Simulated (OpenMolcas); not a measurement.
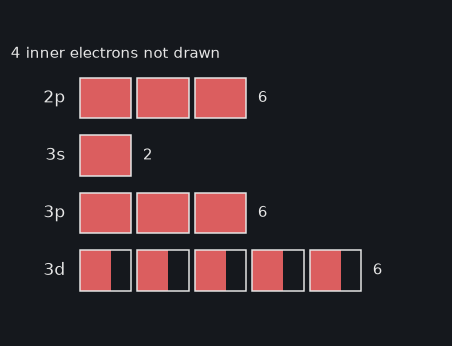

*The outer shells of the leading configuration of the lowest level: a box for each of the 2l + 1 orbitals, shaded by the share of the shell that is filled, with the electron count at the right.*

# Co³⁺: multiconfigurational calculation (part 1 of 2)

System: Co³⁺, among 6 point charges of −2.2 e at 1.71 Å, octahedron (Oh), whose field is part of the energies.
Method: state-averaged CASSCF, active space 6 electrons in the shell 3d, basis ANO-RCC-VDZP, DKH2 scalar Hamiltonian, spin-orbit coupling by RASSI with atomic mean-field integrals (OpenMolcas).

**The input**
```
&GATEWAY
Coord
1

Co 0.0 0.0 0.0
Basis=ANO-RCC-VDZP
Group=XYZ
NoMove
AngMom=0.0 0.0 0.0
AMFI
XField
3 Angstrom 0
1.710000 0.000000 0.000000 -2.200000
0.000000 1.710000 0.000000 -2.200000
0.000000 0.000000 1.710000 -2.200000
&SEWARD
&RASSCF
FileOrb=start.orb
Symmetry=1
Spin=5
nActEl=6 0 0
Inactive=3 6
Ras2=5 0
CIRoot=5 5 1
SDav=5
CIMx=300
Iter=120 100
PrWF=0.3
OrbListing=Nothing
MaxOrb=0
>>> COPY $Project.JobIph JOB001
&RASSCF
FileOrb=start.orb
Symmetry=1
Spin=3
nActEl=6 0 0
Inactive=3 6
Ras2=5 0
CIRoot=45 45 1
SDav=45
CIMx=300
Iter=120 100
PrWF=0.3
OrbListing=Nothing
MaxOrb=0
>>> COPY $Project.JobIph JOB002
&RASSCF
FileOrb=start.orb
Symmetry=1
Spin=1
nActEl=6 0 0
Inactive=3 6
Ras2=5 0
CIRoot=50 50 1
SDav=50
CIMx=300
Iter=120 100
PrWF=0.3
OrbListing=Nothing
MaxOrb=0
>>> COPY $Project.JobIph JOB003
&RASSI
NrOfJobIphs=3 5 45 50
1 2 3 4 5
1 2 3 4 5 6 7 8 9 10 11 12 13 14 15 16 17 18 19 20 21 22 23 24 25 26 27
28 29 30 31 32 33 34 35 36 37 38 39 40 41 42 43 44 45
1 2 3 4 5 6 7 8 9 10 11 12 13 14 15 16 17 18 19 20 21 22 23 24 25 26 27
28 29 30 31 32 33 34 35 36 37 38 39 40 41 42 43 44 45 46 47 48 49 50
IphNames
JOB001
JOB002
JOB003
EJob
SpinOrbit
DIPRint=1.0
SOCoupling=1000.0
Subsets=2
Property=9
'ANGMOM' 1 'ANGMOM' 2 'ANGMOM' 3 'MLTPL  1' 1 'MLTPL  1' 2 'MLTPL  1' 3
'AMFI' 1 'AMFI' 2 'AMFI' 3
SOProperty=3
'ANGMOM' 1 'ANGMOM' 2 'ANGMOM' 3
```

The file start.orb holds starting orbitals from an earlier step. A driver script formed the levels outside the program, from RASSI's spin-orbit matrix and the active-space energies, averaged over the components of each term or state.

Run as:
```bash
OMP_NUM_THREADS=1 MOLCAS_MEM=1689 MOLCAS_PROJECT=a pymolcas a.inp > a.log  # once for each step of the input, in one work folder
```

**The program's output (extracts)**
```
--- SEWARD ---
Basis set label: CO.ANO-RCC...5S4P2D1F.

      Electronic valence basis set:
      ------------------
      Associated Effective Charge  27.000000 au
      Associated Actual Charge     27.000000 au
      Nuclear Model: Point charge

      Shell  nPrim  nBasis  Cartesian Spherical Contaminant
         s      21       5        X
         p      15       4        X
         d      10       2                 X
         f       6       1                 X
                  Relativistic Douglas-Kroll-Hess integrals:
                    - DKH order of Hamiltonian: 2
                    - DKH order of Properties : 0
                  Atomic mean-field integrals
--- RASSCF ---
Wave function specifications:
      -----------------------------

      Number of closed shell electrons          18
      Number of electrons in active shells       6
      Max number of holes in RAS1 space          0
      Max nr of electrons in RAS3 space          0
      Number of inactive orbitals                9
      Number of active orbitals                  5
      Number of secondary orbitals              20
      Spin quantum number                      2.0
      State symmetry                             1
Orbital specifications:
      -----------------------

      Symmetry species                           1   2
                                                ag  au
      Frozen orbitals                            0   0
      Inactive orbitals                          3   6
      Active orbitals                            5   0
      RAS1 orbitals                              0   0
      RAS2 orbitals                              5   0
      RAS3 orbitals                              0   0
      Secondary orbitals                         7  13
      Deleted orbitals                           0   0
      Number of basis functions                 15  19
      Number of CSFs                             5
      Number of root(s) required                 5
      Iter CI   SX   CI       RASSCF       Energy    max ROT     max BLB   max BLB  Level Ln srch  Step   QN
          iter iter root      energy       change     param      element    value   shift minimum  type update
 Nr of preliminary CI iterations:   1
      Total energies have been shifted. Add                -1000.00 au
        1   1    6    0  -401.79921754    0.00E+00  -1.38E-01*   6  13 1  5.14E-01*  0.91   0.00    SX    NO
        2   1    6    0  -402.09741752   -2.98E-01* -1.59E-02    4  10 2  2.15E-01*  1.25   0.00    SX    NO
        3   1    5    0  -402.11126331   -1.38E-02* -1.04E-02    8  15 1  3.66E-02*  1.20   0.00    SX    NO
        4   1    5    0  -402.11253827   -1.27E-03* -3.32E-03    4  10 2  1.53E-02*  1.21   0.00    SX    NO
        5   1    4    0  -402.11273339   -1.95E-04* -2.25E-03    6  13 1  5.88E-03*  1.21   1.68    LS   YES
        6   1    4    0  -402.11277194   -3.85E-05* -6.78E-04    6  12 2 -3.37E-03*  1.21   1.01    QN   YES
        7   1    4    0  -402.11277732   -5.38E-06* -2.17E-04    7  14 1 -6.34E-04*  1.21   1.10    QN   YES
        8   1    4    0  -402.11277800   -6.78E-07*  1.05E-04    7  14 1 -2.54E-04*  1.21   1.48    LS   YES
        9   1    4    0  -402.11277808   -8.08E-08*  2.65E-05    6  12 2  1.55E-04*  1.21   1.00    QN   YES
       10   1    3    0  -402.11277809   -1.60E-08* -4.50E-06    6   9 2  3.26E-05   1.21   1.15    QN   YES
       11   1    3    0  -402.11277809   -7.31E-10  -1.27E-06    5   8 2  8.56E-06   1.21   1.19    QN   YES
      Convergence after 11 iterations
       12   1    3    0  -402.11277809   -4.18E-11  -1.27E-06    4  10 2 -6.78E-07   1.21   1.19    QN   YES
      Natural orbitals and occupation numbers for root  1
      sym 1:   1.000000   2.000000   1.000000   1.000000   1.000000
      Natural orbitals and occupation numbers for root  2
      sym 1:   1.000000   1.000000   1.000000   2.000000   1.000000
      Natural orbitals and occupation numbers for root  3
      sym 1:   2.000000   1.000000   1.000000   1.000000   1.000000
::    RASSCF root number  1 Total energy:  -1402.12833152
::    RASSCF root number  2 Total energy:  -1402.12833152
::    RASSCF root number  3 Total energy:  -1402.12833152
::    RASSCF root number  4 Total energy:  -1402.08944795
::    RASSCF root number  5 Total energy:  -1402.08944795
--- RASSCF ---
Wave function specifications:
      -----------------------------

      Number of closed shell electrons          18
      Number of electrons in active shells       6
      Max number of holes in RAS1 space          0
      Max nr of electrons in RAS3 space          0
      Number of inactive orbitals                9
      Number of active orbitals                  5
      Number of secondary orbitals              20
      Spin quantum number                      1.0
      State symmetry                             1
Orbital specifications:
      -----------------------

      Symmetry species                           1   2
                                                ag  au
      Frozen orbitals                            0   0
      Inactive orbitals                          3   6
      Active orbitals                            5   0
      RAS1 orbitals                              0   0
      RAS2 orbitals                              5   0
      RAS3 orbitals                              0   0
      Secondary orbitals                         7  13
      Deleted orbitals                           0   0
      Number of basis functions                 15  19
      Number of CSFs                            45
      Number of root(s) required                45
      Iter CI   SX   CI       RASSCF       Energy    max ROT     max BLB   max BLB  Level Ln srch  Step   QN
          iter iter root      energy       change     param      element    value   shift minimum  type update
 Nr of preliminary CI iterations:   1
      Total energies have been shifted. Add                -1000.00 au
        1   1    4    0  -401.93447125    0.00E+00   6.28E-03    8  15 1 -2.21E-02*  1.21   0.00    SX    NO
        2   1    5    0  -401.93522717   -7.56E-04* -9.51E-04    4  12 2 -1.30E-02*  1.19   0.00    SX    NO
        3   1    4    0  -401.93530154   -7.44E-05* -5.44E-04    4  12 2 -2.92E-03*  1.19   0.00    SX    NO
        4   1    4    0  -401.93531179   -1.03E-05*  1.77E-04    4  12 2 -1.40E-03*  1.19   0.00    SX    NO
        5   1    4    0  -401.93531332   -1.53E-06*  1.12E-04    4  12 2 -4.81E-04*  1.19   1.63    LS   YES
        6   1    4    0  -401.93531359   -2.70E-07* -1.80E-05    4  12 2  1.01E-04*  1.19   1.00    QN   YES
        7   1    3    0  -401.93531359   -5.81E-09  -7.62E-06    8  15 1  2.55E-05   1.19   1.05    QN   YES
      Convergence after  7 iterations
        8   1    3    0  -401.93531359   -7.01E-10  -7.62E-06    8  15 1  1.01E-05   1.19   1.05    QN   YES
      Natural orbitals and occupation numbers for root  1
      sym 1:   1.078105   1.879764   0.123468   1.900229   1.018435
      Natural orbitals and occupation numbers for root  2
      sym 1:   1.902939   1.772327   0.245609   1.185616   0.893510
      Natural orbitals and occupation numbers for root  3
      sym 1:   1.757771   1.200275   0.876872   1.903220   0.261862
::    RASSCF root number  1 Total energy:  -1402.03101387
::    RASSCF root number  2 Total energy:  -1402.03101387
::    RASSCF root number  3 Total energy:  -1402.03101387
::    RASSCF root number  4 Total energy:  -1402.01683158
::    RASSCF root number  5 Total energy:  -1402.01683158
::    RASSCF root number  6 Total energy:  -1402.01683158
::    RASSCF root number  7 Total energy:  -1402.00537649
::    RASSCF root number  8 Total energy:  -1402.00537649
::    RASSCF root number  9 Total energy:  -1402.00537649
::    RASSCF root number 10 Total energy:  -1401.99261058
::    RASSCF root number 11 Total energy:  -1401.99261057
::    RASSCF root number 12 Total energy:  -1401.98951420
::    RASSCF root number 13 Total energy:  -1401.98951420
::    RASSCF root number 14 Total energy:  -1401.98951420
::    RASSCF root number 15 Total energy:  -1401.98710605
::    RASSCF root number 16 Total energy:  -1401.98710605
::    RASSCF root number 17 Total energy:  -1401.98710605
::    RASSCF root number 18 Total energy:  -1401.96958900
::    RASSCF root number 19 Total energy:  -1401.96894111
::    RASSCF root number 20 Total energy:  -1401.96894111
::    RASSCF root number 21 Total energy:  -1401.96894111
::    RASSCF root number 22 Total energy:  -1401.96579044
::    RASSCF root number 23 Total energy:  -1401.96579044
::    RASSCF root number 24 Total energy:  -1401.96579044
::    RASSCF root number 25 Total energy:  -1401.95929507
::    RASSCF root number 26 Total energy:  -1401.95929507
::    RASSCF root number 27 Total energy:  -1401.94701164
::    RASSCF root number 28 Total energy:  -1401.93448900
::    RASSCF root number 29 Total energy:  -1401.93448900
::    RASSCF root number 30 Total energy:  -1401.93448900
--- RASSCF ---
Wave function specifications:
      -----------------------------

      Number of closed shell electrons          18
      Number of electrons in active shells       6
      Max number of holes in RAS1 space          0
      Max nr of electrons in RAS3 space          0
      Number of inactive orbitals                9
      Number of active orbitals                  5
      Number of secondary orbitals              20
      Spin quantum number                      0.0
      State symmetry                             1
Orbital specifications:
      -----------------------

      Symmetry species                           1   2
                                                ag  au
      Frozen orbitals                            0   0
      Inactive orbitals                          3   6
      Active orbitals                            5   0
      RAS1 orbitals                              0   0
      RAS2 orbitals                              5   0
      RAS3 orbitals                              0   0
      Secondary orbitals                         7  13
      Deleted orbitals                           0   0
      Number of basis functions                 15  19
      Number of CSFs                            50
      Number of root(s) required                50
      Iter CI   SX   CI       RASSCF       Energy    max ROT     max BLB   max BLB  Level Ln srch  Step   QN
          iter iter root      energy       change     param      element    value   shift minimum  type update
 Nr of preliminary CI iterations:   1
      Total energies have been shifted. Add                -1000.00 au
        1   1    3    0  -401.84700173    0.00E+00   2.86E-03    8  15 1 -9.55E-03*  1.19   0.00    SX    NO
        2   1    5    0  -401.84718990   -1.88E-04*  4.81E-04    6  12 2 -6.57E-03*  1.18   0.00    SX    NO
        3   1    5    0  -401.84720816   -1.83E-05*  2.42E-04    6  12 2 -1.40E-03*  1.18   0.00    SX    NO
        4   1    6    0  -401.84721062   -2.46E-06*  7.44E-05    6  12 2 -6.90E-04*  1.18   0.00    SX    NO
        5   1    6    0  -401.84721098   -3.59E-07*  4.63E-05    6  12 2 -2.31E-04*  1.18   1.62    LS   YES
        6   1    5    0  -401.84721104   -6.20E-08*  2.52E-05    6  12 2  5.48E-05   1.18   1.00    QN   YES
        7   1    5    0  -401.84721104   -3.55E-09   6.82E-04    6  10 1  3.03E-05   1.18   2.50    QN   YES
      Convergence after  7 iterations
        8   1    5    0  -401.84721134   -3.03E-07*  6.82E-04    6  12 2 -9.64E-04*  1.18   2.50    QN   YES
      Natural orbitals and occupation numbers for root  1
      sym 1:   0.099207   1.933863   1.933864   1.933863   0.099203
      Natural orbitals and occupation numbers for root  2
      sym 1:   0.998522   1.952118   1.954986   1.004863   0.089511
      Natural orbitals and occupation numbers for root  3
      sym 1:   1.952118   1.954986   0.998522   1.004863   0.089511
::    RASSCF root number  1 Total energy:  -1402.00037100
::    RASSCF root number  2 Total energy:  -1401.97772556
::    RASSCF root number  3 Total energy:  -1401.97772556
::    RASSCF root number  4 Total energy:  -1401.97772507
::    RASSCF root number  5 Total energy:  -1401.95575295
::    RASSCF root number  6 Total energy:  -1401.95575281
::    RASSCF root number  7 Total energy:  -1401.95575281
::    RASSCF root number  8 Total energy:  -1401.94411894
::    RASSCF root number  9 Total energy:  -1401.94411746
::    RASSCF root number 10 Total energy:  -1401.93951728
::    RASSCF root number 11 Total energy:  -1401.93070564
::    RASSCF root number 12 Total energy:  -1401.93070349
::    RASSCF root number 13 Total energy:  -1401.93070348
::    RASSCF root number 14 Total energy:  -1401.92857588
::    RASSCF root number 15 Total energy:  -1401.92857588
::    RASSCF root number 16 Total energy:  -1401.92857425
::    RASSCF root number 17 Total energy:  -1401.92847781
::    RASSCF root number 18 Total energy:  -1401.91126289
::    RASSCF root number 19 Total energy:  -1401.91126248
::    RASSCF root number 20 Total energy:  -1401.90508208
::    RASSCF root number 21 Total energy:  -1401.90508208
::    RASSCF root number 22 Total energy:  -1401.90508182
::    RASSCF root number 23 Total energy:  -1401.89542685
::    RASSCF root number 24 Total energy:  -1401.89542525
::    RASSCF root number 25 Total energy:  -1401.89542525
::    RASSCF root number 26 Total energy:  -1401.88421134
::    RASSCF root number 27 Total energy:  -1401.86475256
::    RASSCF root number 28 Total energy:  -1401.86475234
::    RASSCF root number 29 Total energy:  -1401.85329789
::    RASSCF root number 30 Total energy:  -1401.84394129
```

(Continued in part 2.) Outcome of the run: converged.

Cost: the OpenMolcas run behind this took 30 s (wall time) on one thread of Arm Neoverse V1. The host was shared with other jobs, which can slow a run.
